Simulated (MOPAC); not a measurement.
**C5H10O (SMILES CC(=O)C(C)C) at PM6-D3**

What is the adiabatic ionisation energy of C5H10O at PM6-D3? 

Program for the calculation: MOPAC 23.2.5.

1 further run of the same task is left out (set aside as unsound or not needed).

**Measured values to compare with.**

CRC Handbook of Chemistry and Physics quotes, for the gas at 298.15 K: heat of formation -62.8 kcal/mol.

The results are compared with them further down.

## (1) The molecule

The species is C5H10O (16 atoms), meant as a singlet with charge 0. As SMILES, `CC(=O)C(C)C`. All atoms were displaced at random from a relaxed shape. The run starts from this shape.

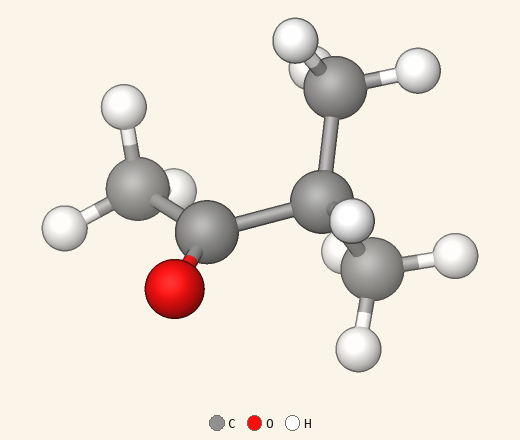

The structure, seen from a chosen angle (carbon grey, oxygen red, hydrogen white).

## (2) A structure relaxation at PM6-D3

run.mop reads:

```
PM6-D3 CHARGE=0 BONDS DISP GNORM=0.01 GRADIENTS CYCLES=300 AUX(PRECISION=6) T=10M THREADS=1
optimise of C5H10O

C     -0.633382    -1.192182     1.310593
C      0.651357    -0.470745     0.953370
O      1.678833    -0.679919     1.540745
C      0.589615     0.530874    -0.228934
C      0.668961    -0.266534    -1.494786
C     -0.657591     1.400135    -0.155570
H     -1.284476    -0.472694     1.840261
H     -1.178884    -1.525813     0.426478
H     -0.424069    -2.016143     1.979629
H      1.475607     1.118211    -0.140971
H      1.518340    -0.922744    -1.508990
H     -0.245620    -0.895511    -1.638548
H      0.732592     0.406046    -2.353608
H     -1.561142     0.837879    -0.326150
H     -0.601444     2.129684    -0.974372
H     -0.727462     1.924496     0.779653
```

Launch:

```bash
mopac run.mop
```

run.out:

```text
MOPAC v23.2.5
PM6-D3 CALCULATION RESULTS
[...]
 *  GNORM      - EXIT WHEN GRADIENT NORM DROPS BELOW 0.010
[...]
           Empirical Formula: C5 H10 O  =    16 atoms
      MOLECULAR POINT GROUP   :   C1
[...]
 CYCLE:     1 TIME:   0.008 TIME LEFT: 10.00M  GRAD.:    78.492 HEAT: -63.31186
[...]
 CYCLE:   123 TIME:   0.004 TIME LEFT:  9.99M  GRAD.:     0.014 HEAT: -66.34698
[...]
     SCF FIELD WAS ACHIEVED
[...]
                              SUM =        -66.34698 KCAL/MOL = FINAL HEAT OF FORMATION
          TOTAL ENERGY            =      -1040.54640 EV
          ELECTRONIC ENERGY       =      -4353.23030 EV
          CORE-CORE REPULSION     =       3312.68390 EV
          COSMO AREA              =        135.09 SQUARE ANGSTROMS
          COSMO VOLUME            =        128.29 CUBIC ANGSTROMS
          GRADIENT NORM           =          0.01417          =       0.00354 PER ATOM
          IONIZATION POTENTIAL    =          9.928900 EV
          HOMO LUMO ENERGIES (EV) =         -9.929  0.738
          NO. OF FILLED LEVELS    =         18
          MOLECULAR WEIGHT        =         86.1334         POINT GROUP:  C1
[...]
                             CARTESIAN COORDINATES
   1    C       -0.610467589    -1.239794265     1.273173443
   2    C        0.634204371    -0.458575456     0.963650169
   3    O        1.640670618    -0.576478781     1.626500789
   4    C        0.599590927     0.504918187    -0.229072255
   5    C        0.610452786    -0.300568688    -1.528593989
   6    C       -0.603181548     1.442234628    -0.144200605
   7    H       -1.351546583    -0.605444099     1.778559477
   8    H       -1.085448100    -1.644924294     0.372471725
   9    H       -0.390669640    -2.079428622     1.949099983
  10    H        1.538047910     1.120059828    -0.182867422
  11    H        1.467433117    -0.984962423    -1.568965034
  12    H       -0.301017008    -0.895634850    -1.653644182
  13    H        0.684378017     0.364837789    -2.397737922
[...]
              NET ATOMIC CHARGES AND DIPOLE CONTRIBUTIONS
  ATOM NO.   TYPE          CHARGE      No. of ELECS.   s-Pop       p-Pop
    1          C          -0.630402        4.6304     1.10325     3.52716
    2          C           0.563656        3.4363     1.11977     2.31657
    3          O          -0.497112        6.4971     1.85117     4.64594
    4          C          -0.158598        4.1586     1.10047     3.05813
    5          C          -0.466772        4.4668     1.08400     3.38277
    6          C          -0.467937        4.4679     1.08385     3.38409
    7          H           0.191139        0.8089     0.80886
    8          H           0.185369        0.8146     0.81463
    9          H           0.193672        0.8063     0.80633
   10          H           0.157524        0.8425     0.84248
   11          H           0.157536        0.8425     0.84246
   12          H           0.151148        0.8489     0.84885
[...]
 DIPOLE           X         Y         Z       TOTAL
 POINT-CHG.    -2.846     0.486    -2.071     3.553
 HYBRID        -0.114    -0.091     0.052     0.155
 SUM           -2.961     0.395    -2.019     3.605
[...]
 * JOB ENDED NORMALLY *
[...]
```

Run time: 0.51 s. Hardware: 1 thread of Arm Neoverse N1, shared host.

Step by step:

```csv
step,energy from the first frame kept (eV),largest force (eV/Å)
0,0.0000,1.6997
5,-0.1188,0.6140
10,-0.1283,0.0771
15,-0.1295,0.0273
20,-0.1299,0.0135
25,-0.1301,0.0148
30,-0.1306,0.0173
35,-0.1310,0.0133
40,-0.1312,0.0058
45,-0.1312,0.0050
50,-0.1314,0.0081
55,-0.1316,0.0060
60,-0.1316,0.0050
65,-0.1316,0.0025
70,-0.1316,0.0035
75,-0.1316,0.0018
80,-0.1316,0.0007
85,-0.1316,0.0004
90,-0.1316,0.0053
95,-0.1316,0.0007
100,-0.1316,0.0005
105,-0.1316,0.0007
110,-0.1316,0.0013
115,-0.1316,0.0005
120,-0.1316,0.0004
122,-0.1316,0.0004
```

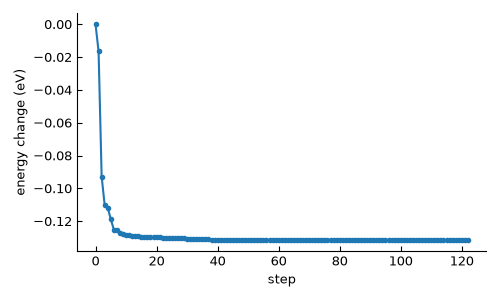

Energy along the run.

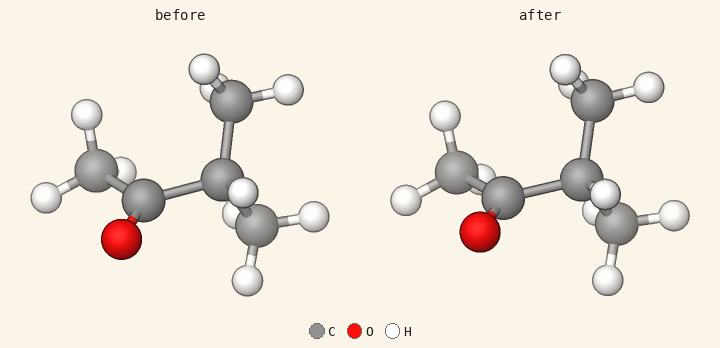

Before and after, at one scale.

After the run. Bond lengths: C1–C2 1.502 Å, C2–O3 1.211 Å, C2–C4 1.534 Å, C4–C5 1.529 Å, C4–C6 1.527 Å, C1–H7 1.099 Å, C1–H8 1.096 Å, C1–H9 1.100 Å, C4–H10 1.123 Å, C5–H11 1.097 Å, C5–H12 1.096 Å, C5–H13 1.097 Å, C6–H14 1.096 Å, C6–H15 1.097 Å, C6–H16 1.096 Å. Some angles: C1–C2–O3 121.7°, C1–C2–C4 117.9°, O3–C2–C4 120.4°, C2–C4–C5 109.3°, C2–C4–C6 111.1°, C5–C4–C6 112.1°, C2–C1–H7 110.7°, C2–C1–H8 112.5°, C2–C1–H9 111.0°, C2–C4–H10 107.1°.

## (3) The doublet cation: a structure relaxation at PM6-D3

calc.mop reads:

```
PM6-D3 UHF DISP CYCLES=300 CHARGE=1 GNORM=0.05 DOUBLET AUX(PRECISION=6) T=10M THREADS=1
optimise of C5H10O

C -0.610468 1 -1.239794 1 1.273173 1
C 0.634204 1 -0.458575 1 0.963650 1
O 1.640671 1 -0.576479 1 1.626501 1
C 0.599591 1 0.504918 1 -0.229072 1
C 0.610453 1 -0.300569 1 -1.528594 1
C -0.603182 1 1.442235 1 -0.144201 1
H -1.351547 1 -0.605444 1 1.778559 1
H -1.085448 1 -1.644924 1 0.372472 1
H -0.390670 1 -2.079429 1 1.949100 1
H 1.538048 1 1.120060 1 -0.182867 1
H 1.467433 1 -0.984962 1 -1.568965 1
H -0.301017 1 -0.895635 1 -1.653644 1
H 0.684378 1 0.364838 1 -2.397738 1
H -1.552781 1 0.905191 1 -0.249440 1
H -0.567475 1 2.192991 1 -0.943690 1
H -0.625611 1 1.982709 1 0.809550 1
```

Launch:

```bash
mopac calc.mop
```

calc.out (excerpt; [...] marks lines left out):

```text
MOPAC v23.2.5
PM6-D3 CALCULATION RESULTS
[...]
 *  GNORM      - EXIT WHEN GRADIENT NORM DROPS BELOW 0.050
[...]
           Empirical Formula: C5 H10 O  =    16 atoms
      MOLECULAR POINT GROUP   :   C1
[...]
 CYCLE:     1 TIME:   0.016 TIME LEFT: 10.00M  GRAD.:    65.361 HEAT:  148.6992
[...]
 CYCLE:   105 TIME:   0.004 TIME LEFT:  9.99M  GRAD.:     0.027 HEAT:  144.5527
[...]
     SCF FIELD WAS ACHIEVED
[...]
                              SUM =        144.55269 KCAL/MOL = FINAL HEAT OF FORMATION
          TOTAL ENERGY            =      -1031.40457 EV
          ELECTRONIC ENERGY       =      -4313.20801 EV
          CORE-CORE REPULSION     =       3281.80345 EV
          COSMO AREA              =        134.87 SQUARE ANGSTROMS
          COSMO VOLUME            =        128.35 CUBIC ANGSTROMS
          GRADIENT NORM           =          0.02687          =       0.00672 PER ATOM
          IONIZATION POTENTIAL    =         15.374505 EV
          ALPHA SOMO LUMO (EV)    =        -15.375 -5.460
          BETA  SOMO LUMO (EV)    =        -17.384 -7.423
          NO. OF ALPHA ELECTRONS  =         18
          NO. OF BETA  ELECTRONS  =         17
          MOLECULAR WEIGHT        =         86.1334         POINT GROUP:  C1
[...]
                             CARTESIAN COORDINATES
[...]
              NET ATOMIC CHARGES AND DIPOLE CONTRIBUTIONS
  ATOM NO.   TYPE          CHARGE      No. of ELECS.   s-Pop       p-Pop
    1          C          -0.553359        4.5534     1.09442     3.45894
    2          C           0.404726        3.5953     1.19124     2.40403
    3          O          -0.055852        6.0559     1.85266     4.20319
    4          C           0.173430        3.8266     1.15673     2.66984
    5          C          -0.580298        4.5803     1.09236     3.48793
    6          C          -0.578214        4.5782     1.09224     3.48597
    7          H           0.246787        0.7532     0.75321
    8          H           0.235449        0.7646     0.76455
    9          H           0.244835        0.7552     0.75517
   10          H           0.164503        0.8355     0.83550
   11          H           0.208542        0.7915     0.79146
   12          H           0.202300        0.7977     0.79770
[...]
                    (S**2)  =    0.775908
[...]
 * JOB ENDED NORMALLY *
[...]
```

Run time: 0.62 s. Hardware: 1 thread of Arm Neoverse N1, shared host.

The path in brief:

```csv
step,energy from the first frame kept (eV),largest force (eV/Å)
0,0.0000,1.7149
5,-0.1262,0.4620
10,-0.1594,0.4268
15,-0.1733,0.1114
20,-0.1779,0.0376
25,-0.1788,0.0153
30,-0.1790,0.0123
35,-0.1791,0.0086
40,-0.1792,0.0083
45,-0.1793,0.0023
50,-0.1797,0.0075
55,-0.1797,0.0039
60,-0.1797,0.0068
65,-0.1797,0.0038
70,-0.1798,0.0064
75,-0.1798,0.0152
80,-0.1798,0.0025
85,-0.1798,0.0109
90,-0.1798,0.0104
95,-0.1798,0.0020
100,-0.1798,0.0028
104,-0.1798,0.0007
```

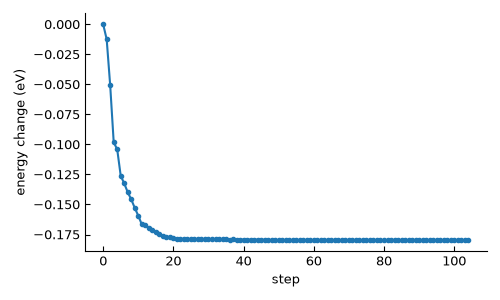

Energy along the run.

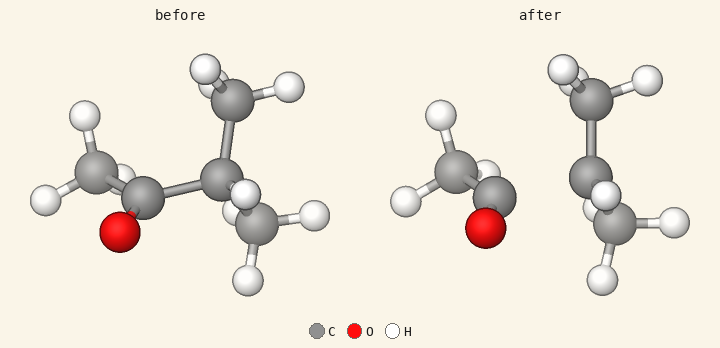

Before and after, at one scale.

After the run. Bond lengths: C1–C2 1.450 Å, C2–O3 1.174 Å, C4–C5 1.479 Å, C4–C6 1.479 Å, C1–H7 1.115 Å, C1–H8 1.109 Å, C1–H9 1.117 Å, C4–H10 1.114 Å, C5–H11 1.104 Å, C5–H12 1.102 Å, C5–H13 1.119 Å, C6–H14 1.102 Å, C6–H15 1.119 Å, C6–H16 1.104 Å. Some angles: C1–C2–O3 141.0°, C5–C4–C6 119.4°, C2–C1–H7 111.9°, C2–C1–H8 114.8°, C2–C1–H9 111.4°, C4–C5–H11 115.0°, C4–C5–H12 115.5°, C4–C5–H13 109.3°, C5–C4–H10 114.8°, C6–C4–H10 114.7°. A long bond or contact: C2–C4 1.862 Å.

## (4) What came out

At PM6-D3:

```
                                                               quantity           value
                                 run 1, PM6-D3: total energy at the end    -38.23937 Eh
                                           run 1, PM6-D3: dipole moment          3.61 D
                                             run 1, PM6-D3: HOMO energy        -9.93 eV
                                             run 1, PM6-D3: LUMO energy         0.74 eV
                                           run 1, PM6-D3: HOMO–LUMO gap        10.67 eV
                                       run 1, PM6-D3: dispersion energy   -15.84 kJ/mol
                                       run 1, PM6-D3: heat of formation  -66.3 kcal/mol
                                doublet cation: total energy at the end    -37.90342 Eh
                             doublet cation: HOMO energy (over α and β)       -15.38 eV
                             doublet cation: LUMO energy (over α and β)        -7.42 eV
                                      doublet cation: dispersion energy   -15.48 kJ/mol
                                      doublet cation: heat of formation  144.6 kcal/mol
                                                   doublet cation: ⟨S²⟩           0.776
adiabatic ionisation energy (to the doublet cation, no zero-point term)        9.145 eV
```

**Reading.** The adiabatic ionisation energy (to the doublet cation, no zero-point term) is 9.15 eV (211 kcal/mol). The optimisation (run 1, PM6-D3) took 122 steps and changed the energy by -0.132 eV. The measured heat of formation at 298 K is -62.8 kcal/mol (CRC Handbook of Chemistry and Physics); the method is off by -3.6 kcal/mol. The optimisation (doublet cation) took 104 steps and changed the energy by -0.180 eV.
